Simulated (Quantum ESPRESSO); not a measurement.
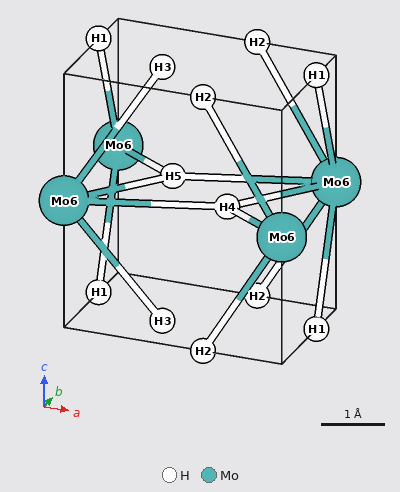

The structure as given in the input (ball-and-stick view of the cell of the calculation, seen slightly off an axis; atoms are numbered from 1 in the order of the input). An atom can appear more than once, as a periodic image.

**Run report: MoH₅, fields calculation (part 1 of 2)**

The run: fields calculation of MoH₅ (P-62m, 6 atoms in the cell). Method and program: Kohn-Sham DFT of a periodic cell, PBE with D3(BJ) two-body, PseudoDojo 0.4.1 SR PBE standard, no spin polarisation (Quantum ESPRESSO 7.5).

The structure was made by swapping elements on the sites of another compound; it need not be a known phase.

## Input file
```
&CONTROL
  calculation = 'scf'
  prefix = 'pwscf'
  outdir = './tmp'
  pseudo_dir = './pseudo'
  tprnfor = .true.
  tstress = .true.
  disk_io = 'low'
/
&SYSTEM
  ibrav = 0
  nat = 6
  ntyp = 2
  ecutwfc = 80
  nbnd = 16
  occupations = 'smearing'
  smearing = 'fd'
  degauss = 0.00367493
  vdw_corr = 'grimme-d3'
  dftd3_version = 4
  dftd3_threebody = .false.
/
&ELECTRONS
  conv_thr = 1.2d-09
  electron_maxstep = 120
  mixing_beta = 0.5
/
ATOMIC_SPECIES
H      1.0080 H.upf
Mo    95.9500 Mo.upf
CELL_PARAMETERS bohr
   8.6896774564    0.0000000000    0.0000000000
  -4.3448387282    7.5254814228    0.0000000000
   0.0000000000    0.0000000000    7.8084943283
ATOMIC_POSITIONS bohr
H     -2.7734669744    4.8037857095    0.0000000000
H      5.5469339488    0.0000000000    0.0000000000
H      1.5713717538    2.7216957133    0.0000000000
H      4.3448387716    2.5084937825    3.9042471641
H     -0.0000000434    5.0169876403    3.9042471641
Mo     0.0000000000    0.0000000000    3.9042471641
K_POINTS automatic
7 7 7 0 0 0
```

## File pp_density.in
```
&INPUTPP
  prefix = 'pwscf'
  outdir = './tmp'
  filplot = 'density.dat'
  plot_num = 0
/
&PLOT
  nfile = 1
  filepp(1) = 'density.dat'
  iflag = 3
  output_format = 6
  fileout = 'density.cube'
/
```

## File pp_potential.in
```
&INPUTPP
  prefix = 'pwscf'
  outdir = './tmp'
  filplot = 'potential.dat'
  plot_num = 11
/
&PLOT
  nfile = 1
  filepp(1) = 'potential.dat'
  iflag = 3
  output_format = 6
  fileout = 'potential.cube'
/
```

## File pp_elf.in
```
&INPUTPP
  prefix = 'pwscf'
  outdir = './tmp'
  filplot = 'elf.dat'
  plot_num = 8
/
&PLOT
  nfile = 1
  filepp(1) = 'elf.dat'
  iflag = 3
  output_format = 6
  fileout = 'elf.cube'
/
```

## File pp_potential_ks.in
```
&INPUTPP
  prefix = 'pwscf'
  outdir = './tmp'
  filplot = 'potential_ks.dat'
  plot_num = 1
/
&PLOT
  nfile = 1
  filepp(1) = 'potential_ks.dat'
  iflag = 3
  output_format = 6
  fileout = 'potential_ks.cube'
/
```

Launch command:
```bash
OMP_NUM_THREADS=1 pw.x -in pw.in > pw.out
OMP_NUM_THREADS=1 pp.x -in pp_density.in > pp_density.out
OMP_NUM_THREADS=1 pp.x -in pp_potential.in > pp_potential.out
OMP_NUM_THREADS=1 pp.x -in pp_elf.in > pp_elf.out
OMP_NUM_THREADS=1 pp.x -in pp_potential_ks.in > pp_potential_ks.out
```

## What the program printed
```
This program is part of the open-source Quantum ESPRESSO suite
     for quantum simulation of materials; please cite
         "P. Giannozzi et al., J. Phys.:Condens. Matter 21 395502 (2009);
         "P. Giannozzi et al., J. Phys.:Condens. Matter 29 465901 (2017);
         "P. Giannozzi et al., J. Chem. Phys. 152 154105 (2020);
          URL
     in publications or presentations arising from this work. More details at

     Message from routine setup:
     using ibrav=0 with symmetry is DISCOURAGED, use correct ibrav instead

     G-vector sticks info
     --------------------
     sticks:   dense  smooth     PW     G-vecs:    dense   smooth      PW
     Sum        1663    1663    475                49407    49407    7349

     Using Slab Decomposition

     bravais-lattice index     =            0
     lattice parameter (alat)  =       8.6897  a.u.
     unit-cell volume          =     510.6287 (a.u.)^3
     number of atoms/cell      =            6
     number of atomic types    =            2
     number of electrons       =        19.00
     number of Kohn-Sham states=           16
     kinetic-energy cutoff     =      80.0000  Ry
     charge density cutoff     =     320.0000  Ry
     scf convergence threshold =      1.2E-09
     mixing beta               =       0.5000
     number of iterations used =            8  plain     mixing
     Exchange-correlation= PBE
                           (   1   4   3   4   0   0   0)

     celldm(1)=   8.689677  celldm(2)=   0.000000  celldm(3)=   0.000000
     celldm(4)=   0.000000  celldm(5)=   0.000000  celldm(6)=   0.000000

     crystal axes: (cart. coord. in units of alat)
               a(1) = (   1.000000   0.000000   0.000000 )
               a(2) = (  -0.500000   0.866025   0.000000 )
               a(3) = (   0.000000   0.000000   0.898594 )

     reciprocal axes: (cart. coord. in units 2 pi/alat)
               b(1) = (  1.000000  0.577350 -0.000000 )
               b(2) = (  0.000000  1.154701  0.000000 )
               b(3) = (  0.000000 -0.000000  1.112849 )

     PseudoPot. # 1 for H  read from file:
     H.upf
     Pseudo is Norm-conserving, Zval =  1.0
     Generated using ONCVPSP code by D. R. Hamann
     Using radial grid of 1166 points,  3 beta functions with:
                l(1) =   0
                l(2) =   0
                l(3) =   1

     PseudoPot. # 2 for Mo read from file:
     Mo.upf
     Pseudo is Norm-conserving + core correction, Zval = 14.0
     Generated using ONCVPSP code by D. R. Hamann
     Using radial grid of 1640 points,  6 beta functions with:
                l(1) =   0
                l(2) =   0
                l(3) =   1
                l(4) =   1
                l(5) =   2
                l(6) =   2

     atomic species   valence    mass     pseudopotential
     H                 1.00     1.00800     H ( 1.00)
     Mo               14.00    95.95000     Mo( 1.00)

     12 Sym. Ops. (no inversion) found

   Cartesian axes

     site n.     atom                  positions (alat units)
         1        H      tau(   1) = (  -0.3191680   0.5528152   0.0000000  )
         2        H      tau(   2) = (   0.6383360   0.0000000   0.0000000  )
         3        H      tau(   3) = (   0.1808320   0.3132102   0.0000000  )
         4        H      tau(   4) = (   0.5000000   0.2886751   0.4492971  )
         5        H      tau(   5) = (  -0.0000000   0.5773503   0.4492971  )
         6        Mo     tau(   6) = (   0.0000000   0.0000000   0.4492971  )

     --------------------------------------------
     DFT-D3 Dispersion Correction (no 3-body):
     --------------------------------------------
       Reference C6 values for interpolation:

         atom   Coordination number   C6
         H          0.912             6.05
         H          0.000            15.18
         Mo         0.000          1691.79
         Mo         1.942          1004.01
         Mo        11.056           674.22

       Values used:

         atom   Coordination number  R0_AB[au]  C6      C8
         H          0.066            2.062     14.56    176.01
         H          0.066            2.062     14.56    176.01
         H          0.066            2.062     14.56    176.01
         H          0.094            2.062     14.43    174.49
         H          0.094            2.062     14.43    174.49
         Mo         0.537            3.547   1690.84 194696.49

         Molecular C6 ( Ry / a.u.^6 ) =      3544.37

     number of k points=    32  Fermi-Dirac smearing, width (Ry)=  0.0037
                       cart. coord. in units 2pi/alat
        k(    1) = (   0.0000000   0.0000000   0.0000000), wk =   0.0058309
        k(    2) = (   0.0000000   0.0000000   0.1589785), wk =   0.0116618
        k(    3) = (   0.0000000   0.0000000   0.3179569), wk =   0.0116618
        k(    4) = (   0.0000000   0.0000000   0.4769354), wk =   0.0116618
        k(    5) = (   0.0000000   0.1649572   0.0000000), wk =   0.0349854
        k(    6) = (   0.0000000   0.1649572   0.1589785), wk =   0.0699708
        k(    7) = (   0.0000000   0.1649572   0.3179569), wk =   0.0699708
        k(    8) = (   0.0000000   0.1649572   0.4769354), wk =   0.0699708
        k(    9) = (   0.0000000   0.3299144   0.0000000), wk =   0.0349854
        k(   10) = (   0.0000000   0.3299144   0.1589785), wk =   0.0699708
        k(   11) = (   0.0000000   0.3299144   0.3179569), wk =   0.0699708
        k(   12) = (   0.0000000   0.3299144   0.4769354), wk =   0.0699708
        k(   13) = (   0.0000000   0.4948717   0.0000000), wk =   0.0349854
        k(   14) = (   0.0000000   0.4948717   0.1589785), wk =   0.0699708
        k(   15) = (   0.0000000   0.4948717   0.3179569), wk =   0.0699708
        k(   16) = (   0.0000000   0.4948717   0.4769354), wk =   0.0699708
        k(   17) = (   0.1428571   0.2474358   0.0000000), wk =   0.0349854
        k(   18) = (   0.1428571   0.2474358   0.1589785), wk =   0.0699708
        k(   19) = (   0.1428571   0.2474358   0.3179569), wk =   0.0699708
        k(   20) = (   0.1428571   0.2474358   0.4769354), wk =   0.0699708
        k(   21) = (   0.1428571   0.4123930   0.0000000), wk =   0.0699708
        k(   22) = (   0.1428571   0.4123930   0.1589785), wk =   0.1399417
        k(   23) = (   0.1428571   0.4123930   0.3179569), wk =   0.1399417
        k(   24) = (   0.1428571   0.4123930   0.4769354), wk =   0.1399417
        k(   25) = (   0.1428571   0.5773503   0.0000000), wk =   0.0349854
        k(   26) = (   0.1428571   0.5773503   0.1589785), wk =   0.0699708
        k(   27) = (   0.1428571   0.5773503   0.3179569), wk =   0.0699708
        k(   28) = (   0.1428571   0.5773503   0.4769354), wk =   0.0699708
        k(   29) = (   0.2857143   0.4948717   0.0000000), wk =   0.0349854
        k(   30) = (   0.2857143   0.4948717   0.1589785), wk =   0.0699708
        k(   31) = (   0.2857143   0.4948717   0.3179569), wk =   0.0699708
        k(   32) = (   0.2857143   0.4948717   0.4769354), wk =   0.0699708

     Dense  grid:    49407 G-vectors     FFT dimensions: (  50,  50,  45)

     Initial potential from superposition of free atoms

     starting charge      18.9985, renormalised to      19.0000
     Starting wfcs are   15 randomized atomic wfcs +    1 random wfcs

     Self-consistent Calculation

     iteration #  1     ecut=    80.00 Ry     beta= 0.50
     Davidson diagonalization with overlap
     ethr =  1.00E-02,  avg # of iterations =  4.0

     total energy              =    -144.43596313 Ry
     estimated scf accuracy    <       2.39305758 Ry

     iteration #  2     ecut=    80.00 Ry     beta= 0.50
     Davidson diagonalization with overlap
     ethr =  1.00E-02,  avg # of iterations =  2.0

     total energy              =    -144.39939845 Ry
     estimated scf accuracy    <      15.22191716 Ry

     iteration #  3     ecut=    80.00 Ry     beta= 0.50
     Davidson diagonalization with overlap
     ethr =  1.00E-02,  avg # of iterations =  1.9

     total energy              =    -145.68448429 Ry
     estimated scf accuracy    <       0.03963516 Ry

     iteration #  4     ecut=    80.00 Ry     beta= 0.50
     Davidson diagonalization with overlap
     ethr =  2.09E-04,  avg # of iterations =  2.3

     total energy              =    -145.68564216 Ry
     estimated scf accuracy    <       0.01438826 Ry

     iteration #  5     ecut=    80.00 Ry     beta= 0.50
     Davidson diagonalization with overlap
     ethr =  7.57E-05,  avg # of iterations =  1.8

     total energy              =    -145.68573298 Ry
     estimated scf accuracy    <       0.00388832 Ry

     iteration #  6     ecut=    80.00 Ry     beta= 0.50
     Davidson diagonalization with overlap
     ethr =  2.05E-05,  avg # of iterations =  2.1

     total energy              =    -145.68608882 Ry
     estimated scf accuracy    <       0.00024177 Ry

     iteration #  7     ecut=    80.00 Ry     beta= 0.50
     Davidson diagonalization with overlap
     ethr =  1.27E-06,  avg # of iterations =  3.8

     total energy              =    -145.68604743 Ry
     estimated scf accuracy    <       0.00010049 Ry

     iteration #  8     ecut=    80.00 Ry     beta= 0.50
     Davidson diagonalization with overlap
     ethr =  5.29E-07,  avg # of iterations =  2.0

     total energy              =    -145.68606133 Ry
     estimated scf accuracy    <       0.00000187 Ry

     iteration #  9     ecut=    80.00 Ry     beta= 0.50
     Davidson diagonalization with overlap
     ethr =  9.84E-09,  avg # of iterations =  2.0

     total energy              =    -145.68606138 Ry
     estimated scf accuracy    <       0.00000045 Ry

     iteration # 10     ecut=    80.00 Ry     beta= 0.50
     Davidson diagonalization with overlap
     ethr =  2.35E-09,  avg # of iterations =  1.0

     total energy              =    -145.68606141 Ry
     estimated scf accuracy    <       0.00000002 Ry

     iteration # 11     ecut=    80.00 Ry     beta= 0.50
     Davidson diagonalization with overlap
     ethr =  1.31E-10,  avg # of iterations =  2.0

     total energy              =    -145.68606142 Ry
     estimated scf accuracy    <          1.8E-09 Ry

     iteration # 12     ecut=    80.00 Ry     beta= 0.50
     Davidson diagonalization with overlap
     ethr =  9.54E-12,  avg # of iterations =  2.0

     End of self-consistent calculation

          k = 0.0000 0.0000 0.0000 (  6227 PWs)   bands (ev):

   -59.7438 -33.7492 -33.6871 -33.6871  -4.1134  -0.2273   0.9372   0.9372
     1.9878   1.9878   2.1051   3.1794   3.1794   4.1651   7.5406   8.6162

          k = 0.0000 0.0000 0.1590 (  6184 PWs)   bands (ev):

   -59.7437 -33.7509 -33.6870 -33.6870  -3.9439  -0.3407   0.9507   0.9507
     1.7909   1.7909   2.1451   3.4146   3.4146   3.5522   8.0268   9.2057

          k = 0.0000 0.0000 0.3180 (  6190 PWs)   bands (ev):

   -59.7436 -33.7546 -33.6867 -33.6867  -3.4512  -0.8183   0.9317   0.9317
     1.5641   1.5641   2.2386   2.8392   3.7587   3.7587   8.4236   9.5912

          k = 0.0000 0.0000 0.4769 (  6196 PWs)   bands (ev):

   -59.7435 -33.7576 -33.6864 -33.6864  -2.7034  -1.6628   0.8546   0.8546
     1.5206   1.5206   2.3175   2.6115   3.9376   3.9376   8.8531  10.0577

          k = 0.0000 0.1650 0.0000 (  6183 PWs)   bands (ev):

   -59.7437 -33.7492 -33.6877 -33.6873  -3.9277  -0.1600   0.3069   1.0025
     1.9360   1.9781   2.7045   2.8772   3.0492   4.0813   7.6264   7.8270

          k = 0.0000 0.1650 0.1590 (  6174 PWs)   bands (ev):
```

Run time: the Quantum ESPRESSO run behind this (6 atoms in its input) took 40 s of wall time on one thread of Intel Xeon Platinum 8375C (Ice Lake). The host was shared, so the time is rough.
